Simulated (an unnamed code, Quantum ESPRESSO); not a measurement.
# CaZn (Pm-3m): what goes wrong in a phonon run

Aim: a sound run on CaZn (Pm-3m), then inputs with one fault each.

Method: DFT PBEsol, scalar-relativistic, plane waves, GBRV ultrasoft pseudopotentials, in Quantum ESPRESSO 7.5.

**1. The starting structure**

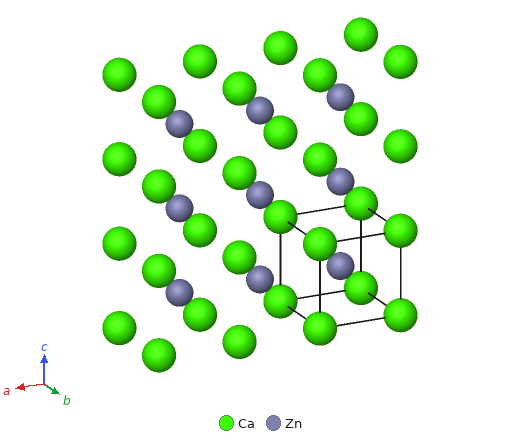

The starting structure, seen from a free direction (calcium green, zinc blue). 3×1×3 cells are drawn. Some periodic images of atoms are drawn too.

**2. Self-consistent run for the response**

The response is built on this ground state, so it is converged far tighter than an energy would need. Occupations are smeared.

scf.in reads:

```
&CONTROL
  calculation = 'scf'
  prefix      = 'x'
  outdir      = './tmp'
  pseudo_dir  = './pseudo'
  tprnfor     = .true.
  tstress     = .true.
/
&SYSTEM
  ibrav       = 0
  nat         = 2
  ntyp        = 2
  ecutwfc     = 45.0
  ecutrho     = 270.0
  occupations = 'smearing'
  smearing    = 'mv'
  degauss     = 0.02
/
&ELECTRONS
  conv_thr         = 1.0d-12
  mixing_beta      = 0.7
  electron_maxstep = 100
/
ATOMIC_SPECIES
 Ca     40.0780  Ca.upf
 Zn     65.3800  Zn.upf
CELL_PARAMETERS angstrom
     3.596141912    0.000000000    0.000000000
     0.000000000    3.596141912    0.000000000
     0.000000000    0.000000000    3.596141912
ATOMIC_POSITIONS crystal
 Ca     0.000000000   0.000000000   0.000000000
 Zn     0.500000000   0.500000000   0.500000000
K_POINTS automatic
 8 8 8 0 0 0
```

Command:

```
$ OMP_NUM_THREADS=1 mpirun -n 4 pw.x -nk 4 -in scf.in > scf.out
```

The program printed:

```text
[banners, grids, parts of the stress and lines that vanish by symmetry left out]
Program PWSCF v.7.5
     Message from routine setup:
     using ibrav=0 with symmetry is DISCOURAGED, use correct ibrav instead
[...]
kinetic-energy cutoff     =      45.0000  Ry
     charge density cutoff     =     270.0000  Ry
     scf convergence threshold =      1.0E-12
[...]
Exchange-correlation= SLA  PW   PSX  PSC
                           (   1   4  10   8   0   0   0)
[...]
48 Sym. Ops., with inversion, found
[...]
number of k points=    35  Marzari-Vanderbilt smearing, width (Ry)=  0.0200
[...]
End of self-consistent calculation
[...]
the Fermi energy is     8.8157 ev
!    total energy              =    -536.11570154 Ry
[...]
convergence has been achieved in  12 iterations
[...]
atom    1 type  1   force =     0.00000000    0.00000000    0.00000000
     atom    2 type  2   force =     0.00000000    0.00000000    0.00000000
     Total force =     0.000000     Total SCF correction =     0.000000
[...]
total   stress  (Ry/bohr**3)                   (kbar)     P=        0.45
[...]
XML data file, charge density, pseudopotentials, collected wavefunctions

   JOB DONE.
```

It took 7.1 s on 4 MPI ranks of Arm Neoverse V1, shared host.

Read from the output:

```yaml
volume_per_atom: 23.25 Å³
pressure: 0.04500 GPa
gap_on_the_k_mesh: 0 eV
```

The cell stands at 0.045 GPa, close enough for phonons.

**3. Linear response at Γ**

At q = 0 one unit cell holds all displacements; symmetry groups them into irreducible representations that are solved one by one. With smeared occupations no response to a homogeneous field can be asked.

ph.in reads:

```
phonons
&INPUTPH
  prefix       = 'x'
  outdir       = './tmp'
  fildyn       = 'g.dyn'
  tr2_ph       = 1.0d-18
  alpha_mix(1) = 0.4
  nmix_ph      = 8
/
0.000000000 0.000000000 0.000000000
```

Command:

```
$ OMP_NUM_THREADS=1 mpirun -n 4 ph.x -nk 4 -in ph.in > ph.out
```

The program printed:

```text
[banners, grids, parts of the stress and lines that vanish by symmetry left out]
[banner, memory and clock lines left out]
Program PHONON v.7.5

     ./tmp/x.save/

     IMPORTANT: XC functional enforced from input :
     Exchange-correlation= PBESOL
                           (   1   4  10   8   0   0   0)
     Any further DFT definition will be discarded
     Please, verify this is what you really want

     G-vector sticks info

     Check: negative core charge=   -0.000001
     Reading collected, re-writing distributed wavefunctions in ./tmp/

     Number and degeneracy of irreps per q-point
       N         xq(1)         xq(2)         xq(3)   N irreps
       1   0.000000000   0.000000000   0.000000000       2
        3   3

     Calculation of q =    0.0000000   0.0000000   0.0000000

     phonons

     bravais-lattice index     =            0
     lattice parameter (alat)  =       6.7957  a.u.
     unit-cell volume          =     313.8391 (a.u.)^3
     number of atoms/cell      =            2
     number of atomic types    =            2
     kinetic-energy cut-off    =      45.0000  Ry
     charge density cut-off    =     270.0000  Ry
     convergence threshold     =      1.0E-18
     beta                      =       0.4000
     number of iterations used =            8
     Exchange-correlation= PBESOL
                           (   1   4  10   8   0   0   0)

     celldm(1)=    6.79572  celldm(2)=    0.00000  celldm(3)=    0.00000
     celldm(4)=    0.00000  celldm(5)=    0.00000  celldm(6)=    0.00000

     crystal axes: (cart. coord. in units of alat)
               a(1) = (  1.0000  0.0000  0.0000 )
               a(2) = (  0.0000  1.0000  0.0000 )
               a(3) = (  0.0000  0.0000  1.0000 )

     reciprocal axes: (cart. coord. in units 2 pi/alat)
               b(1) = (  1.0000  0.0000  0.0000 )
               b(2) = (  0.0000  1.0000  0.0000 )
               b(3) = (  0.0000  0.0000  1.0000 )

     Atoms inside the unit cell:

     Cartesian axes

     site n.  atom      mass           positions (alat units)
        1  Ca     40.0780   tau(    1) = (    0.00000    0.00000    0.00000  )
        2  Zn     65.3800   tau(    2) = (    0.50000    0.50000    0.50000  )

     Computing dynamical matrix for
                    q = (   0.0000000   0.0000000   0.0000000 )

     49 Sym.Ops. (with q -> -q+G )

     G cutoff =  315.8460  (  23583 G-vectors)     FFT grid: ( 36, 36, 36)
     G cutoff =  210.5640  (  12893 G-vectors)  smooth grid: ( 30, 30, 30)

     number of k points=    35  Marzari-Vanderbilt smearing, width (Ry)=  0.0200
                       cart. coord. in units 2pi/alat
        k(    1) = (   0.0000000   0.0000000   0.0000000), wk =   0.0039062
        k(    2) = (   0.0000000   0.0000000   0.1250000), wk =   0.0234375
        k(    3) = (   0.0000000   0.0000000   0.2500000), wk =   0.0234375
        [... further k-points left out ...]

     PseudoPot. # 1 for Ca read from file:
     ./pseudo/Ca.upf
     Pseudo is Ultrasoft + core correction, Zval = 10.0
     Using radial grid of  845 points,  6 beta functions with:
                l(1) =   0
                l(2) =   0
                l(3) =   1
                l(4) =   1
                l(5) =   2
                l(6) =   2
     Q(r) pseudized with  8 coefficients,  rinner =    1.500   1.500   1.500
                                                       1.500   1.500

     PseudoPot. # 2 for Zn read from file:
     ./pseudo/Zn.upf
     Pseudo is Ultrasoft, Zval = 20.0
     Using radial grid of  943 points,  6 beta functions with:
                l(1) =   0
                l(2) =   0
                l(3) =   1
                l(4) =   1
                l(5) =   2
                l(6) =   2
     Q(r) pseudized with  8 coefficients,  rinner =    1.100   1.100   1.100
                                                       1.100   1.100

     Mode symmetry, O_h (m-3m)  point group:

     Atomic displacements:
     There are    2 irreducible representations

     Representation     1      3 modes -  To be done

     Representation     2      3 modes -  To be done

     Alpha used in Ewald sum =   2.6000

     Representation #   1 modes #   1   2   3

     Self-consistent Calculation
      thresh= 1.000E-02 alpha_mix =  0.400 |ddv_scf|^2 =  1.758E-05
      thresh= 4.193E-04 alpha_mix =  0.400 |ddv_scf|^2 =  1.964E-06
      thresh= 1.401E-04 alpha_mix =  0.400 |ddv_scf|^2 =  1.116E-07
      thresh= 3.341E-05 alpha_mix =  0.400 |ddv_scf|^2 =  1.958E-09
      thresh= 4.425E-06 alpha_mix =  0.400 |ddv_scf|^2 =  3.687E-11
      thresh= 6.072E-07 alpha_mix =  0.400 |ddv_scf|^2 =  4.650E-12
      thresh= 2.156E-07 alpha_mix =  0.400 |ddv_scf|^2 =  6.805E-14
      thresh= 2.609E-08 alpha_mix =  0.400 |ddv_scf|^2 =  3.961E-16
      thresh= 1.990E-09 alpha_mix =  0.400 |ddv_scf|^2 =  9.455E-17
      thresh= 9.724E-10 alpha_mix =  0.400 |ddv_scf|^2 =  2.953E-19

     End of self-consistent calculation

     Convergence has been achieved

     Representation #   2 modes #   4   5   6

     Self-consistent Calculation
      thresh= 1.000E-02 alpha_mix =  0.400 |ddv_scf|^2 =  1.850E-06
      thresh= 1.360E-04 alpha_mix =  0.400 |ddv_scf|^2 =  7.094E-08
      thresh= 2.663E-05 alpha_mix =  0.400 |ddv_scf|^2 =  2.009E-09
      thresh= 4.482E-06 alpha_mix =  0.400 |ddv_scf|^2 =  6.568E-11
      thresh= 8.104E-07 alpha_mix =  0.400 |ddv_scf|^2 =  1.623E-12
      thresh= 1.274E-07 alpha_mix =  0.400 |ddv_scf|^2 =  3.035E-13
      thresh= 5.509E-08 alpha_mix =  0.400 |ddv_scf|^2 =  1.832E-15
      thresh= 4.280E-09 alpha_mix =  0.400 |ddv_scf|^2 =  6.941E-18
      thresh= 2.635E-10 alpha_mix =  0.400 |ddv_scf|^2 =  5.751E-19

     End of self-consistent calculation

     Convergence has been achieved

     Number of q in the star =    1
     List of q in the star:
          1   0.000000000   0.000000000   0.000000000

     Diagonalizing the dynamical matrix

     q = (    0.000000000   0.000000000   0.000000000 )

 **************************************************************************
     freq (    1) =      -0.581758 [THz] =     -19.405345 [cm-1]
     freq (    2) =      -0.581758 [THz] =     -19.405345 [cm-1]
     freq (    3) =      -0.581758 [THz] =     -19.405345 [cm-1]
     freq (    4) =       5.096479 [THz] =     170.000228 [cm-1]
     freq (    5) =       5.096479 [THz] =     170.000228 [cm-1]
     freq (    6) =       5.096479 [THz] =     170.000228 [cm-1]
 **************************************************************************

     Mode symmetry, O_h (m-3m)  point group:

     freq (   1-   3) =        -19.4  [cm-1]   --> T_1u G_15  G_4- I
     freq (   4-   6) =        170.0  [cm-1]   --> T_1u G_15  G_4- I
```

Elapsed: 97 s, on 4 MPI ranks; 6.5 min of CPU time.

Numbers from this step:

- largest acoustic frequency at the zone centre before the sum rule: -19.41 cm⁻¹
- highest optical zone-centre mode (no LO-TO term): 170 cm⁻¹
- lowest optical zone-centre mode: 170 cm⁻¹

Optical modes; normalised displacements of the dynamical-matrix file. The modes at Γ (shares of kinetic energy by element, %):

| mode | frequency (cm⁻¹) | symmetry | Ca % | Zn % |
| --- | --- | --- | --- | --- |
| 1 | 170.0 | T1u | 63 | 37 |
| 2 | 170.0 | T1u | 63 | 37 |
| 3 | 170.0 | T1u | 63 | 37 |

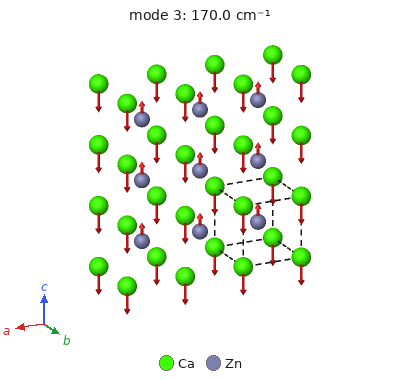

Displacement patterns of mode 3 at Γ; arrows are exaggerated. 3×1×3 cells are drawn. Some periodic images of atoms are drawn too.

The acoustic modes at Γ come out as far as 19.4 cm⁻¹ from zero, where they should vanish, a sizeable error of basis and grid or of the response kernel of this functional.

**4. Ground state: a misspelt card**

A fault is put into the input on purpose.

scf.in, as its differences from that of step 2:

```diff
@@ -19,5 +19,5 @@
 &ELECTRONS
-  conv_thr         = 1.0d-12
+  conv_thr         = 1.0d-10
   mixing_beta      = 0.7
-  electron_maxstep = 100
+  electron_maxstep = 60
 /
@@ -30,3 +30,3 @@
      0.000000000    0.000000000    3.596141912
-ATOMIC_POSITIONS crystal
+ATOMIC_POSITION crystal
  Ca     0.000000000   0.000000000   0.000000000
```

Command:

```
$ OMP_NUM_THREADS=1 mpirun -n 4 pw.x -nk 4 -in scf.in > scf.out
```

The program printed:

```text
[banner, memory and clock lines left out]
Program PWSCF v.7.5

Warning: card ATOMIC_POSITION CRYSTAL ignored
Warning: card  CA     0.000000000   0.000000000   0.000000000 ignored
Warning: card  ZN     0.500000000   0.500000000   0.500000000 ignored

 %%%%%%%%%%%%%%%%%%%%%%%%%%%%%%%%%%%%%%%%%%%%%%%%%%%%%%%%%%%%%%%%%%%%%%%%%%%%%%
     Error in routine pos_iosys (1):
     atomic position info missing
 %%%%%%%%%%%%%%%%%%%%%%%%%%%%%%%%%%%%%%%%%%%%%%%%%%%%%%%%%%%%%%%%%%%%%%%%%%%%%%

     stopping ...
[abort message of the MPI launcher left out]
[abort message of the MPI launcher left out]

```

It took 0.63 s on 4 MPI ranks.

The program refused the input: “Error in routine pos_iosys (1): atomic position info missing”.

The fault: a misspelt card.

Card names are matched letter by letter.

**5. Summary of results**

```json
{
  "A misspelt card (pw.x)": "refused: Error in routine pos_iosys (1): atomic position info missing"
}
```

An error message ends the chain for a misspelt card.

[Host names and launcher messages were left out of these logs when they were recorded.]

[Logs are printed without paths, hosts, clocks, repeated set-up lines and the standing remarks that a program may print on its own settings, such as how far it seeks lower states.]

[Hosts, paths, dates, database ids (printed as entryN), source tags and the programs' standing remarks are cut or masked in the printed files.]
